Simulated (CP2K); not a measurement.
# PBE/DZVP-MOLOPT-SR-GTH (core potential) run of CSeO (carbonyl selenide)

What is the vertical ionisation energy of CSeO (carbonyl selenide) at PBE/DZVP-MOLOPT-SR-GTH (core potential)? 

The calculation is run with CP2K 2026.2.

3 further runs of the same task are left out: 2 that didn't finish, 1 set aside as unsound or not needed.

**Measured values to compare with.**

From NIST CCCBDB, for the gas: dipole moment 0.75 D.

The runs below are set against these values where they give the same quantity.

### Step 1. Starting point

CSeO: 3 atoms, total charge 0, spin state singlet. SMILES: `O=C=[Se]`. Geometry: relaxed at PBE0-D4/def2-TZVP.

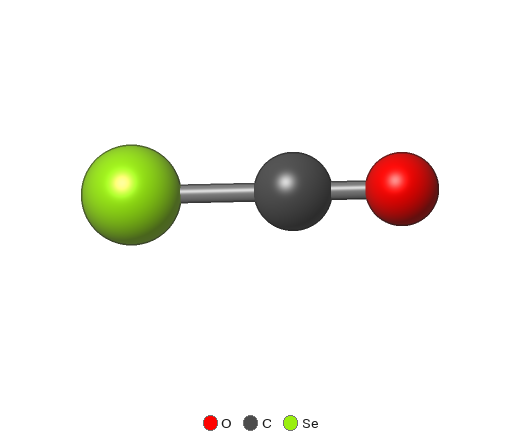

The structure, seen from a chosen angle (oxygen red, carbon dark grey, selenium green).

### Step 2. The energy at PBE/DZVP-MOLOPT-SR-GTH (core potential)

File molecule.xyz:

```xyz
3

O     -0.819960     0.994920    -0.346520
C     -0.114120     0.138480    -0.048230
Se     0.934090    -1.133390     0.394750
```

File molecule.inp:

```
&GLOBAL
   PROJECT_NAME molecule
   RUN_TYPE ENERGY
   PRINT_LEVEL MEDIUM
&END GLOBAL

&FORCE_EVAL
   METHOD QUICKSTEP
   &DFT
      BASIS_SET_FILE_NAME BASIS_MOLOPT
      POTENTIAL_FILE_NAME GTH_POTENTIALS
      CHARGE 0
      MULTIPLICITY 1
      ! Quickstep
      &QS
         METHOD GPW
         EPS_DEFAULT 1.0E-10
      &END QS
      ! real-space grids
      &MGRID
         CUTOFF 400
         REL_CUTOFF 50
         NGRIDS 4
      &END MGRID
      ! cluster boundary conditions
      &POISSON
         PERIODIC NONE
         POISSON_SOLVER MULTIPOLE
      &END POISSON
      &SCF
         SCF_GUESS ATOMIC
         EPS_SCF 1.0E-06
         MAX_SCF 30
         &OT ON
            MINIMIZER DIIS
            PRECONDITIONER FULL_ALL
         &END OT
         &OUTER_SCF
            EPS_SCF 1.0E-06
            MAX_SCF 8
         &END OUTER_SCF
      &END SCF
      ! functional
      &XC
         &XC_FUNCTIONAL PBE
         &END XC_FUNCTIONAL
      &END XC
      &PRINT
         &MOMENTS
            PERIODIC F
            REFERENCE COM
            MAX_MOMENT 1
         &END MOMENTS
         &MO_CUBES
            NLUMO 5
            NHOMO -1
            WRITE_CUBE F
         &END MO_CUBES
         &HIRSHFELD OFF
         &END HIRSHFELD
      &END PRINT
   &END DFT
   ! atoms, cell and kinds
   &SUBSYS
      &CELL
         ABC [angstrom] 8.8 9.1 7.7
         PERIODIC NONE
      &END CELL
      &TOPOLOGY
         COORD_FILE_NAME molecule.xyz
         COORD_FILE_FORMAT XYZ
         &CENTER_COORDINATES
         &END CENTER_COORDINATES
      &END TOPOLOGY
      &KIND O
         BASIS_SET DZVP-MOLOPT-SR-GTH-q6
         POTENTIAL GTH-PBE-q6
      &END KIND
      &KIND C
         BASIS_SET DZVP-MOLOPT-SR-GTH-q4
         POTENTIAL GTH-PBE-q4
      &END KIND
      &KIND Se
         BASIS_SET DZVP-MOLOPT-SR-GTH-q6
         POTENTIAL GTH-PBE-q6
      &END KIND
   &END SUBSYS
&END FORCE_EVAL
```

The run is started by

```bash
$ OMP_NUM_THREADS=1 cp2k.psmp -i molecule.inp > molecule.out 2>&1
```

Log (excerpt; [...] marks lines left out):

```text
CP2K| version string:                                       CP2K version 2026.2
[...]
 GLOBAL| Method name                                                        CP2K
[...]
 GLOBAL| Run type                                                         ENERGY
[...]
 DFT| Spin restricted Kohn-Sham (RKS) calculation                            RKS
 DFT| Multiplicity                                                             1
[...]
 DFT| Charge                                                                   0
[...]
 FUNCTIONAL| PBE:
 QS| Method:                                                                 GPW
[...]
 QS| Density cutoff [a.u.]:                                                200.0
[...]
 QS| Relative density cutoff [a.u.]:                                        25.0
[...]
                             - Atoms:                                          3
[...]
                             - Spherical basis functions:                     39
[...]
 Number of electrons:                                                         16
[...]
     1 OT DIIS     0.15E+00    0.7     0.22096393       -29.6026951460 -2.96E+01
[...]
    27 OT DIIS     0.15E+00    0.8     0.00000058       -31.1154015958 -2.05E-11
  *** SCF run converged in    27 steps ***
[...]
  Overlap energy of the core charge distribution:               0.00000321537212
  Self energy of the core charge distribution:                -74.77378854274372
  Core Hamiltonian energy:                                     20.34309430694653
  Hartree energy:                                              30.51497551319472
  Exchange-correlation energy:                                 -7.19968608859379
  Total energy:                                               -31.11540159582414
[...]
                     Mulliken Population Analysis
 #  Atom  Element  Kind  Atomic population                           Net charge
       1     O        1          6.199322                             -0.199322
       2     C        2          3.747626                              0.252374
       3     Se       3          6.053053                             -0.053053
 # Total charge                             16.000000                 -0.000000
[...]
  Dipole moment [Debye]
    X=  0.6167323E+00 Y= -0.7502679E+00 Z=  0.2608538E+00  Total=      1.0056368
[...]
 HOMO - LUMO gap [eV] :    5.024291
 ENERGY| Total FORCE_EVAL ( QS ) energy [hartree]            -31.115401595824135
[...]
```

Run time: 21 s. Hardware: 1 thread of Arm Neoverse V1, shared host; peak memory 0.56 GiB.

### Step 3. The doublet cation

File gas.inp:

```
&GLOBAL
  PROJECT_NAME gas
  RUN_TYPE ENERGY
  PRINT_LEVEL MEDIUM
&END

&FORCE_EVAL
  METHOD Quickstep
  &DFT
    BASIS_SET_FILE_NAME BASIS_MOLOPT
    POTENTIAL_FILE_NAME GTH_POTENTIALS
    CHARGE 1
    MULTIPLICITY 2
    SPIN_POLARIZED T
    &QS
      METHOD GPW
      EPS_DEFAULT 1.0E-10
    &END
    &MGRID
      CUTOFF 400
      REL_CUTOFF 50
      NGRIDS 4
    &END
    &POISSON
      PERIODIC NONE
      POISSON_SOLVER MULTIPOLE
    &END
    ! SCF settings
    &SCF
      SCF_GUESS ATOMIC
      EPS_SCF 1.0E-06
      MAX_SCF 50
      &OT
        MINIMIZER DIIS
        PRECONDITIONER FULL_ALL
      &END
      &OUTER_SCF
        EPS_SCF 1.0E-06
        MAX_SCF 10
      &END
    &END
    &XC
      &XC_FUNCTIONAL PBE
      &END
    &END
    &PRINT
      &MOMENTS
        PERIODIC F
        REFERENCE COM
        MAX_MOMENT 1
      &END
      &MO_CUBES
        NLUMO 1
        NHOMO -1
        WRITE_CUBE F
      &END
      &HIRSHFELD OFF
      &END
    &END
  &END
  &SUBSYS
    &CELL
      ABC 8.8 9.1 7.7
      PERIODIC NONE
    &END
    &COORD
      SCALED T
      O    0.40033807   0.61694011   0.45186558
      C    0.48054716   0.52282582   0.49060455
      Se   0.59966193   0.38305989   0.54813442
    &END
    &KIND O
      BASIS_SET DZVP-MOLOPT-SR-GTH-q6
      POTENTIAL GTH-PBE-q6
    &END
    &KIND C
      BASIS_SET DZVP-MOLOPT-SR-GTH-q4
      POTENTIAL GTH-PBE-q4
    &END
    &KIND Se
      BASIS_SET DZVP-MOLOPT-SR-GTH-q6
      POTENTIAL GTH-PBE-q6
    &END
  &END
&END
```

The run is started by

```bash
$ OMP_NUM_THREADS=1 cp2k.psmp -i gas.inp -o gas.out
```

Log (excerpt; [...] marks lines left out):

```text
CP2K| version string:                                       CP2K version 2026.2
[...]
 GLOBAL| Method name                                                        CP2K
[...]
 GLOBAL| Run type                                                         ENERGY
[...]
 DFT| Spin unrestricted (spin-polarized) Kohn-Sham calculation               UKS
 DFT| Multiplicity                                                             2
[...]
 DFT| Charge                                                                   1
[...]
 FUNCTIONAL| PBE:
 QS| Method:                                                                 GPW
[...]
 QS| Density cutoff [a.u.]:                                                200.0
[...]
 QS| Relative density cutoff [a.u.]:                                        25.0
[...]
                             - Atoms:                                          3
[...]
                             - Spherical basis functions:                     39
[...]
 Number of electrons:                                                          8
[...]
     1 OT DIIS     0.15E+00    1.1     0.13837429       -29.0182797658 -2.90E+01
[...]
    24 OT DIIS     0.15E+00    1.3     0.00000088       -30.7324116310 -1.19E-08
  *** SCF run converged in    24 steps ***
[...]
  Overlap energy of the core charge distribution:               0.00000321537055
  Self energy of the core charge distribution:                -74.77378854274372
  Core Hamiltonian energy:                                     19.94754882312827
  Hartree energy:                                              30.96817549781354
  Exchange-correlation energy:                                 -6.87435062458750
  Total energy:                                               -30.73241163101885
[...]
                     Mulliken Population Analysis
 #  Atom  Element  Kind  Atomic population (alpha,beta) Net charge  Spin moment
       1     O        1         3.081376     2.896228     0.022396     0.185148
       2     C        2         1.792194     1.815525     0.392282    -0.023331
       3     Se       3         3.126430     2.288247     0.585322     0.838183
 # Total charge and spin        8.000000     7.000000     1.000000     1.000000
[...]
  Dipole moment [Debye]
    X=  0.1028630E+00 Y= -0.1256062E+00 Z=  0.4397035E-01  Total=      0.1681996
[...]
 HOMO - LUMO gap [eV] :    0.295271
 ENERGY| Total FORCE_EVAL ( QS ) energy [hartree]            -30.732411631018849
[...]
```

It took 90 s on 1 thread of Arm Neoverse V1, shared host; peak memory 0.7 GiB.

### Step 4. Summary of results

At PBE/DZVP-MOLOPT-SR-GTH (core potential):

```
                                          quantity         value
                        singlet CSeO: total energy  -31.11540 Eh
                       singlet CSeO: dipole moment        1.01 D
                         singlet CSeO: HOMO energy      -6.76 eV
                         singlet CSeO: LUMO energy      -1.73 eV
                       singlet CSeO: HOMO–LUMO gap       5.02 eV
                      doublet cation: total energy  -30.73241 Eh
doublet cation: HOMO energy (highest over α and β)     -14.31 eV
 doublet cation: LUMO energy (lowest over α and β)     -14.01 eV
                              doublet cation: ⟨S²⟩         0.755
vertical ionisation energy (to the doublet cation)     10.422 eV
```

What this shows: The vertical ionisation energy comes to 10.42 eV (240 kcal/mol). −ε(HOMO) before ionisation, 6.76 eV, is 3.66 eV below this ionisation energy. At PBE/DZVP-MOLOPT-SR-GTH: The measured dipole moment is 0.75 D (NIST CCCBDB); the computed value is 0.26 D (34 %) too high.
